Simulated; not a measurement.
## Ga5O8 (charge +1): geometry relaxation (part 1 of 3)

Ga5O8 (defect cell, 39 atoms in the cell, total charge +1), computed with DFT PBE, scalar-relativistic, plane waves, PAW, spin-polarised.

The structure derives from a Materials Project entry. It belongs to a series of runs on one base structure; here: Ga vacancy (site c), charge +1, atoms relaxed at the host's cell, started again with a moment of 2 μB. Figures and captions count atoms from 1; the log counts them from 0 in places.

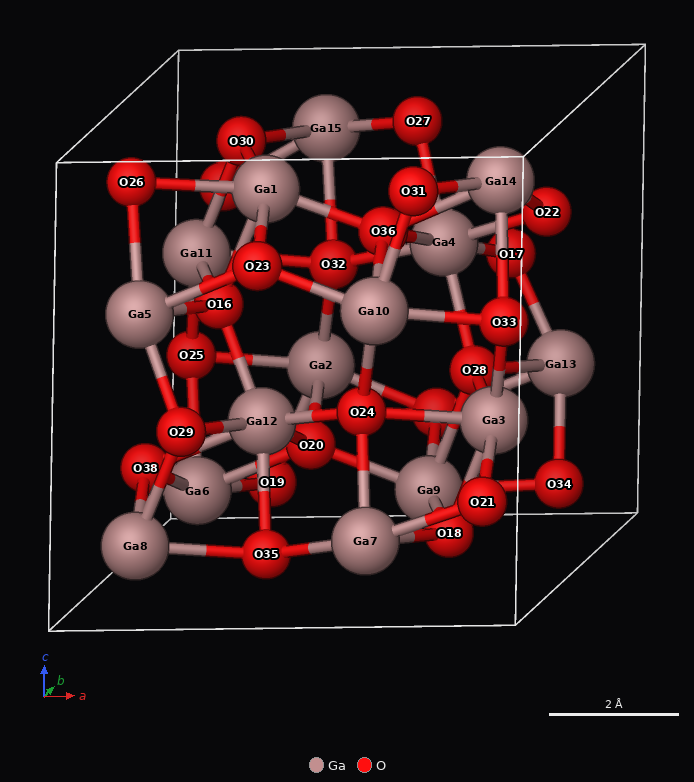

**Figure 1.** The input geometry (ball-and-stick view of the cell of the calculation, seen slightly off an axis; atoms are numbered from 1 in the order of the input). An atom can appear more than once, as a periodic image. Near neighbours in the periodic cell (some may lie outside the picture): Ga has 6 O at 1.88 to 2.24 Å; O has 4 Ga at 1.92 to 2.24 Å; O has 3 Ga at 1.88 to 2.03 Å.

Results in brief:

```csv
quantity,value
outcome,converged
electrons treated,338
free energy,−70375.5199 eV
Fermi energy,7.890 eV
gap on the k-point mesh,0.12 eV
net moment of the cell,4.00 μB
integrated absolute moment,4.35 μB
final volume,402.37 Å³
largest force (length of the vector) at the end,0.018 eV/Å
hardware,"4 threads of Intel Xeon (Sapphire Rapids), 192 GiB of memory available, shared host"
wall time,61 s (CPU time 3.4 min)
peak memory,1.8 GiB
```

Remarks:

The cell is charged and computed with a neutralising background, so its energy and pressure depend on the cell and aren't those of a real crystal.

Input:
```yaml
crystal:
  lattice:
    - [-5.0576143766, -2.9200150218, 4.5408731704]
    - [5.0576143766, -2.9200150218, 4.5408731704]
    - [0.0, 5.8400300436, 4.5408731704]
  atoms:
    - { symbol: Ga, position: [0.3582757816, 0.3534590844, 0.8542333693] }
    - { symbol: Ga, position: [0.3534590844, 0.8542333693, 0.3582757816] }
    - { symbol: Ga, position: [0.8542333693, 0.3582757816, 0.3534590844] }
    - { symbol: Ga, position: [0.6624085686, 0.6624085686, 0.6624085686] }
    - { symbol: Ga, position: [0.1448139526, 0.1494001536, 0.6382300812] }
    - { symbol: Ga, position: [0.1494001536, 0.6382300812, 0.1448139526] }
    - { symbol: Ga, position: [0.6382300812, 0.1448139526, 0.1494001536] }
    - { symbol: Ga, position: [0.1449025726, 0.1449025726, 0.1449025726] }
    - { symbol: Ga, position: [0.642047934, 0.6508479513, 0.1378053116] }
    - { symbol: Ga, position: [0.6508479513, 0.1378053116, 0.642047934] }
    - { symbol: Ga, position: [0.1378053116, 0.642047934, 0.6508479513] }
    - { symbol: Ga, position: [0.3574337576, 0.3574337576, 0.3574337576] }
    - { symbol: Ga, position: [0.8659451677, 0.8609435788, 0.3536991389] }
    - { symbol: Ga, position: [0.8609435788, 0.3536991389, 0.8659451677] }
    - { symbol: Ga, position: [0.3536991389, 0.8659451677, 0.8609435788] }
    - { symbol: O, position: [0.2495461045, 0.4011529032, 0.5982558067] }
    - { symbol: O, position: [0.7447256147, 0.90264359, 0.5801511738], spin: 0.333 }
    - { symbol: O, position: [0.7494667242, 0.407439435, 0.1026825846] }
    - { symbol: O, position: [0.2413481983, 0.8990409199, 0.0989666275] }
    - { symbol: O, position: [0.4011529032, 0.5982558067, 0.2495461045] }
    - { symbol: O, position: [0.8990409199, 0.0989666275, 0.2413481983] }
    - { symbol: O, position: [0.90264359, 0.5801511738, 0.7447256147], spin: 0.333 }
    - { symbol: O, position: [0.407439435, 0.1026825846, 0.7494667242] }
    - { symbol: O, position: [0.5982558067, 0.2495461045, 0.4011529032] }
    - { symbol: O, position: [0.1026825846, 0.7494667242, 0.407439435] }
    - { symbol: O, position: [0.0989666275, 0.2413481983, 0.8990409199] }
    - { symbol: O, position: [0.5801511738, 0.7447256147, 0.90264359], spin: 0.333 }
    - { symbol: O, position: [0.7488996596, 0.5980526341, 0.4041171954] }
    - { symbol: O, position: [0.251161626, 0.0987093698, 0.3985437393] }
    - { symbol: O, position: [0.2428709793, 0.5911128054, 0.9014559422] }
    - { symbol: O, position: [0.732307525, 0.1278665934, 0.8991920198], spin: 0.333 }
    - { symbol: O, position: [0.4041171954, 0.7488996596, 0.5980526341] }
    - { symbol: O, position: [0.9014559422, 0.2428709793, 0.5911128054] }
    - { symbol: O, position: [0.8991920198, 0.732307525, 0.1278665934], spin: 0.333 }
    - { symbol: O, position: [0.3985437393, 0.251161626, 0.0987093698] }
    - { symbol: O, position: [0.5980526341, 0.4041171954, 0.7488996596] }
    - { symbol: O, position: [0.1278665934, 0.8991920198, 0.732307525], spin: 0.333 }
    - { symbol: O, position: [0.0987093698, 0.3985437393, 0.251161626] }
    - { symbol: O, position: [0.5911128054, 0.9014559422, 0.2428709793] }
  host:
    lattice:
      - [2.5288071883, 1.4600075109, 4.5408731704]
      - [-2.5288071883, 1.4600075109, 4.5408731704]
      - [0.0, -2.9200150218, 4.5408731704]
    atoms:
      - { symbol: Ga, position: [0.8558438243, 0.8558438243, 0.8558438243] }
      - { symbol: Ga, position: [0.6441561757, 0.6441561757, 0.6441561757] }
      - { symbol: Ga, position: [0.1441561757, 0.1441561757, 0.1441561757] }
      - { symbol: Ga, position: [0.3558438243, 0.3558438243, 0.3558438243] }
      - { symbol: O, position: [0.75, 0.4468728987, 0.0531271013] }
      - { symbol: O, position: [0.4468728987, 0.0531271013, 0.75] }
      - { symbol: O, position: [0.0531271013, 0.75, 0.4468728987] }
      - { symbol: O, position: [0.25, 0.5531271013, 0.9468728987] }
      - { symbol: O, position: [0.9468728987, 0.25, 0.5531271013] }
      - { symbol: O, position: [0.5531271013, 0.9468728987, 0.25] }
total_charge: 1
basis:
  ecutwfc: 420
  xc_grid: 2
kpoints:
  mp_grid: { grid: [2, 2, 2], shift: [0.5, 0.5, 0.5] }
hamiltonian:
  xc: pbe
scf:
  occupations: { method: gaussian, width: 0.01 }
output:
  forces: true
  stress: false
  eigenvalues: true
  populations: true
  charged_corrections:
    defect_position: [0.85584382, 0.85584382, 0.85584382]
    epsilon: [[14.0148, 0.0, 0.0], [0.0, 14.0148, 0.0], [0.0, 0.0, 21.0877]]
  write_density: true
  write_potential: true
  elf: true
  volumetric_format: npy
magnetization:
  spin_polarized: true
relax:
  adjacent_minimum: "off"
  f_tol: 0.025
  max_steps: 45
```

Launched with:
```bash
dft run input.yaml --threads 4 --pin off --max-ram 10240MiB --backend cpu --events-out ev --progress --plain --runs-dir out
```

What the program printed:
```
Engine: dft, x86_64-unknown-linux-gnu
Pseudopotentials: kind: paw
Pseudopotential: Ga, paw, valence charge 13, recommended cutoff 420 eV (normal), Ga.paw
Pseudopotential: O, paw, valence charge 6, recommended cutoff 420 eV (normal), O.paw
Functional definition: PBE
  parameter kappa = 0.804
  parameter beta = 0.06672455060314922
  exchange = pbe_x(kappa = kappa, mu = beta*pi^2/3)
  correlation = pbe_c(beta = beta)
Crystal: 39 atoms, lattice volume = 402.366 Å³
Basis set: ecut = 420 eV, 7815 PW (Γ), exchange–correlation on 100×100×100 points (8 copies of the dense FFT grid, shifted against one another)
Bands: 209, of which v1, the nominal top of the filled ones, is band 169 counted from 1 (168 counted from 0)
Symmetry: 3 space group operations
Space group: R3 (ITA 146), of the structure as read, at distance tolerance 7.4e-5 Å
Magnetic group: BNS 146.10 (UNI 1240), of the structure as read, at distance tolerance 7.4e-5 Å
k-points: 2 of 8 (time reversal used)
Non-local potential: Ga, projectors of the file, l = 0: 2, l = 1: 2, l = 2: 3, l = 3: 1
Non-local potential: O, projectors of the file, l = 0: 2, l = 1: 2, l = 2: 1
PAW form: soft (Blöchl's): semilocal exchange-correlation on the pseudo side does not see the compensation charge
PAW one-centre angular grid: Ga, 590 points (default); XC on 64 Gauss nodes
PAW one-centre angular grid: O, 110 points (default); XC on 64 Gauss nodes
Initial density: superposition of atomic densities (chi_scale 0.1, normalization cell, long waves kept (reshape's long-wave potential 0.26 eV rms))
Starting moments: Σ|m| = 1.998 μB on 6 of 39 sites
Initial wavefunctions: pseudopotential atomic-orbital guess
Functional: x = pbe(κ = 0.804, μ = 0.2195149727645171), c = pbe(β = 0.06672455060314922)
SCF iter   1: F=—  HF=-70387.250610 eV  |F-HF|=—  |Δ(HF+E_count)|=         —  Δρ=6.80e-2 (↑6.21e-2 ↓6.80e-2)  dr2=3.92e1  dr2_m=4.07e-1  M=1.500 μB ∫|m|=1.730 μB  β_m=0.30  ethr=3.10e-3  ⟨swp⟩=6.0  Hψ=2792  notcnv=0  defer=61
preconditioner: auto → Resta (q_TF=auto, 2.650 Å⁻¹)  ε∞=4.3  [insulator: Δε(μ)=0.077 eV  Ē_g=18.789 eV  σ=0.010 eV  W_gap=1.00  n_scr=134 (ndim 8)  ℏωp=34.0 eV  f_vac=0.015  D(μ)=0.00/eV (n_scr^D=0)  ε∞_Penn≈4.3]
spin=Collinear: Resta preconditioning applied to the charge; magnetization (m = ρ↑ − ρ↓) channel mixes plain (no charge-response kernel on spin).
SCF iter   2: F=—  HF=-70380.719804 eV  |F-HF|=—  |Δ(HF+E_count)|=    6.53e0  Δρ=5.78e-2 (↑4.43e-2 ↓5.78e-2)  dr2=3.28e1  dr2_m=5.58e-1  M=2.000 μB ∫|m|=2.149 μB  β_m=0.30  ethr=3.10e-3  ⟨swp⟩=2.0  Hψ=1480  notcnv=0  defer=133
SCF iter   3: F=—  HF=-70379.173704 eV  |F-HF|=—  |Δ(HF+E_count)|=    1.55e0  Δρ=4.50e-2 (↑3.22e-2 ↓4.50e-2)  dr2=1.81e1  dr2_m=3.81e-1  M=1.500 μB ∫|m|=1.724 μB  β_m=0.30  ethr=3.10e-3  ⟨swp⟩=2.8  Hψ=1394  notcnv=0  defer=133
SCF iter   4: F=—  HF=-70376.136420 eV  |F-HF|=—  |Δ(HF+E_count)|=    3.04e0  Δρ=2.85e-2 (↑1.42e-2 ↓2.85e-2)  dr2=6.45e0  dr2_m=5.54e-1  M=2.525 μB ∫|m|=2.680 μB  β_m=0.30  ethr=3.10e-3  ⟨swp⟩=3.0  Hψ=1568  notcnv=0  defer=133
SCF iter   5: F=—  HF=-70375.357807 eV  |F-HF|=—  |Δ(HF+E_count)|=   7.79e-1  Δρ=1.78e-2 (↑9.90e-3 ↓1.78e-2)  dr2=1.38e0  dr2_m=4.67e-1  M=3.566 μB ∫|m|=3.664 μB  β_m=0.30  ethr=1.91e-3  ⟨swp⟩=2.8  Hψ=860  notcnv=0  defer=133
SCF iter   6: F=—  HF=-70375.340198 eV  |F-HF|=—  |Δ(HF+E_count)|=   1.76e-2  Δρ=1.22e-2 (↑8.65e-3 ↓1.22e-2)  dr2=4.05e-1  dr2_m=3.13e-1  M=4.000 μB ∫|m|=4.117 μB  β_m=1.00  ethr=4.09e-4  ⟨swp⟩=2.0  Hψ=949  notcnv=0  defer=133
SCF iter   7: F=—  HF=-70375.438331 eV  |F-HF|=—  |Δ(HF+E_count)|=   9.81e-2  Δρ=7.25e-3 (↑2.62e-3 ↓7.25e-3)  dr2=3.41e-1  dr2_m=4.04e-2  M=4.000 μB ∫|m|=4.246 μB  β_m=0.30  ethr=1.20e-4  ⟨swp⟩=2.5  Hψ=1467  notcnv=0  defer=140
SCF iter   8: F=—  HF=-70375.493169 eV  |F-HF|=—  |Δ(HF+E_count)|=   5.48e-2  Δρ=2.98e-3 (↑2.21e-3 ↓2.98e-3)  dr2=6.79e-2  dr2_m=7.18e-3  M=4.000 μB ∫|m|=4.267 μB  β_m=0.30  ethr=1.01e-4  ⟨swp⟩=3.2  Hψ=1494  notcnv=0  defer=141
SCF iter   9: F=—  HF=-70375.502879 eV  |F-HF|=—  |Δ(HF+E_count)|=   9.71e-3  Δρ=1.59e-3 (↑1.46e-3 ↓1.59e-3)  dr2=2.36e-2  dr2_m=3.44e-3  M=4.000 μB ∫|m|=4.286 μB  β_m=1.00  ethr=2.01e-5  ⟨swp⟩=2.5  Hψ=928  notcnv=0  defer=141
SCF iter  10: F=—  HF=-70375.509171 eV  |F-HF|=—  |Δ(HF+E_count)|=   6.29e-3  Δρ=1.08e-3 (↑9.05e-4 ↓1.08e-3)  dr2=1.88e-2  dr2_m=2.95e-4  M=4.000 μB ∫|m|=4.320 μB  β_m=1.00  ethr=6.97e-6  ⟨swp⟩=2.0  Hψ=1005  notcnv=0  defer=141
SCF iter  11: F=—  HF=-70375.513052 eV  |F-HF|=—  |Δ(HF+E_count)|=   3.88e-3  Δρ=6.19e-4 (↑4.83e-4 ↓6.19e-4)  dr2=9.69e-4  dr2_m=8.59e-4  M=4.000 μB ∫|m|=4.331 μB  β_m=0.30  ethr=5.56e-6  ⟨swp⟩=2.5  Hψ=894  notcnv=0  defer=141
SCF iter  12: F=—  HF=-70375.515994 eV  |F-HF|=—  |Δ(HF+E_count)|=   2.94e-3  Δρ=3.98e-4 (↑3.98e-4 ↓3.13e-4)  dr2=4.07e-4  dr2_m=3.94e-4  M=4.000 μB ∫|m|=4.336 μB  β_m=0.30  ethr=2.87e-7  ⟨swp⟩=2.0  Hψ=1426  notcnv=0  defer=141
SCF iter  13: F=—  HF=-70375.517909 eV  |F-HF|=—  |Δ(HF+E_count)|=   1.92e-3  Δρ=3.30e-4 (↑2.99e-4 ↓3.30e-4)  dr2=7.55e-5  dr2_m=3.45e-4  M=4.000 μB ∫|m|=4.340 μB  β_m=0.30  ethr=1.20e-7  ⟨swp⟩=2.0  Hψ=1173  notcnv=0  defer=141
SCF iter  14: F=—  HF=-70375.518886 eV  |F-HF|=—  |Δ(HF+E_count)|=   9.76e-4  Δρ=2.91e-4 (↑2.36e-4 ↓2.91e-4)  dr2=6.00e-5  dr2_m=2.45e-4  M=4.000 μB ∫|m|=4.343 μB  β_m=0.30  ethr=2.23e-8  ⟨swp⟩=2.0  Hψ=1445  notcnv=0  defer=141
Mixer restart at iter 14: flushing history
spin-set hold released at iteration 14 (site moments contracting): the magnetisation degrees of freedom join the quasi-Newton model from the next iteration; the mixer history was flushed
SCF iter  15: F=—  HF=-70375.519363 eV  |F-HF|=—  |Δ(HF+E_count)|=   4.77e-4  Δρ=2.34e-4 (↑1.87e-4 ↓2.34e-4)  dr2=3.89e-5  dr2_m=1.56e-4  M=4.000 μB ∫|m|=4.346 μB  β_m=0.65  ethr=1.78e-8  ⟨swp⟩=2.0  Hψ=1356  notcnv=0  defer=141
SCF iter  16: F=—  HF=-70375.519946 eV  |F-HF|=—  |Δ(HF+E_count)|=   5.83e-4  Δρ=2.48e-4 (↑9.56e-5 ↓2.48e-4)  dr2=4.39e-4  dr2_m=4.15e-5  M=4.000 μB ∫|m|=4.354 μB  β_m=0.50  ethr=1.15e-8  ⟨swp⟩=3.0  Hψ=1540  notcnv=0  defer=141
SCF iter  17: F=—  HF=-70375.519903 eV  |F-HF|=—  |Δ(HF+E_count)|=   4.29e-5  Δρ=5.23e-5 (↑4.06e-5 ↓5.23e-5)  dr2=1.97e-5  dr2_m=4.71e-6  M=4.000 μB ∫|m|=4.355 μB  β_m=0.55  ethr=1.15e-8  ⟨swp⟩=2.5  Hψ=1386  notcnv=0  defer=141
SCF iter  18: F=—  HF=-70375.519905 eV  |F-HF|=—  |Δ(HF+E_count)|=   2.32e-6  Δρ=3.36e-5 (↑1.71e-5 ↓3.36e-5)  dr2=6.67e-6  dr2_m=1.32e-6  M=4.000 μB ∫|m|=4.355 μB  β_m=0.57  ethr=4.62e-9  ⟨swp⟩=18.5  Hψ=7412  notcnv=0
SCF iter  19: F=-70375.519905 eV  HF=-70375.519906 eV  |F-HF|=1.10e-6  |Δ(HF+E_count)|=   1.23e-6  Δρ=1.59e-5 (↑4.00e-6 ↓1.59e-5)  dr2=1.75e-6  dr2_m=2.26e-7  M=4.000 μB ∫|m|=4.355 μB  ethr=1.97e-9  ⟨swp⟩=10.0  Hψ=5773  notcnv=0
SCF 1 converged in 19 iterations: F = -70375.519905 eV  dr2 = 1.75e-6
  greatest PAW one-centre occupation: 0.998 electrons in one spin orbital (limit 2), on the Ga atom at site 3 (counted from 0), in its partial waves of l = 2
relax step   1: F+E_penalty+E_count = -70375.51990535 eV  Δ(F+E_penalty+E_count) = +0.000e0 eV  max|allowed force component| = 1.857e-2 eV/Å  Δτ_max = 0.0000 Å  (19 SCF iters, dr2 threshold 1.56e-5 eV, accepted)
Initial density: handed on by an earlier stage of this run
Starting moments: Σ|m| = 1.998 μB on 6 of 39 sites; this step starts from the density that it was given
Initial wavefunctions: those handed on with the density
iter 1 solved again at ethr=5.16e-10 eV; its pass at ethr=3.10e-3 eV (dr2=1.74e-6 eV) is discarded
SCF iter   1: F=—  HF=-70375.519906 eV  |F-HF|=—  |Δ(HF+E_count)|=         —  Δρ=1.59e-5 (↑4.00e-6 ↓1.59e-5)  dr2=1.75e-6  dr2_m=2.26e-7  M=4.000 μB ∫|m|=4.355 μB  β_m=0.30  ethr=5.16e-10  ⟨swp⟩=1.0  Hψ=1960  notcnv=0
preconditioner: auto → Resta (q_TF=auto, 2.650 Å⁻¹)  ε∞=4.8  [insulator: Δε(μ)=0.119 eV  Ē_g=17.538 eV  σ=0.010 eV  W_gap=1.00  n_scr=134 (ndim 8)  ℏωp=34.0 eV  f_vac=0.043  D(μ)=0.00/eV (n_scr^D=0)  ε∞_Penn≈4.8]
spin=Collinear: Resta preconditioning applied to the charge; magnetization (m = ρ↑ − ρ↓) channel mixes plain (no charge-response kernel on spin).
SCF iter   2: F=—  HF=-70375.519906 eV  |F-HF|=—  |Δ(HF+E_count)|=   6.71e-8  Δρ=5.22e-6 (↑4.96e-6 ↓5.22e-6)  dr2=2.56e-7  dr2_m=4.64e-8  M=4.000 μB ∫|m|=4.356 μB  β_m=0.31  ethr=5.16e-10  ⟨swp⟩=2.0  Hψ=995  notcnv=0
SCF iter   3: F=—  HF=-70375.519906 eV  |F-HF|=—  |Δ(HF+E_count)|=   5.79e-8  Δρ=4.19e-6 (↑3.49e-6 ↓4.19e-6)  dr2=1.54e-7  dr2_m=3.27e-8  M=4.000 μB ∫|m|=4.356 μB  β_m=0.62  ethr=2.96e-11  ⟨swp⟩=8.0  Hψ=4487  notcnv=0
SCF iter   4: F=-70375.519907 eV  HF=-70375.519907 eV  |F-HF|=5.69e-8  |Δ(HF+E_count)|=   1.46e-7  Δρ=3.00e-6 (↑1.61e-6 ↓3.00e-6)  dr2=8.71e-8  dr2_m=3.97e-9  M=4.000 μB ∫|m|=4.356 μB  ethr=2.96e-11  ⟨swp⟩=8.8  Hψ=5099  notcnv=0
SCF 2 converged in 4 iterations: F = -70375.519907 eV  dr2 = 8.71e-8
relax step   2: F+E_penalty+E_count = -70375.51990653 eV  Δ(F+E_penalty+E_count) = -1.181e-6 eV  max|allowed force component| = 1.839e-2 eV/Å  Δτ_max = 0.0000 Å  (4 SCF iters, accepted)
```

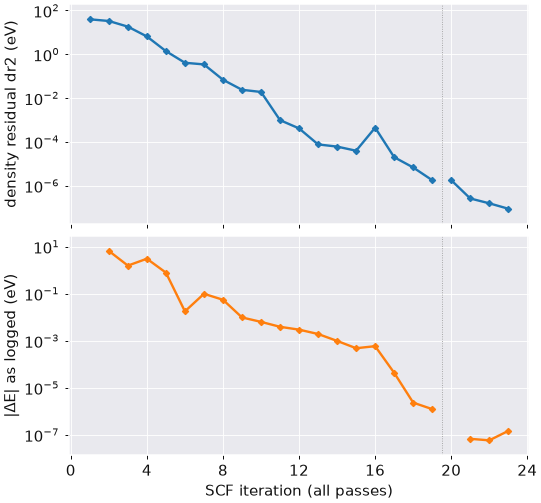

**Figure 2.** Convergence of the self-consistent field: density residual dr2 and size of the energy change against the SCF iteration. The dotted lines part the SCF passes of the relaxation: geometry steps, rejected trials and re-solves on a re-selected basis. The passes take 19 and 4 iterations.

```
SCF converged after 4 iterations
Magnetization: 4.0000 μB (171.0000 up, 167.0000 down)
Absolute magnetization: 4.3489 μB (∫|ρ↑−ρ↓|, with the PAW one-centre terms)
Spin contamination: 0.0129 ħ² per cell (⟨S²⟩ above its minimum at these occupations)
```
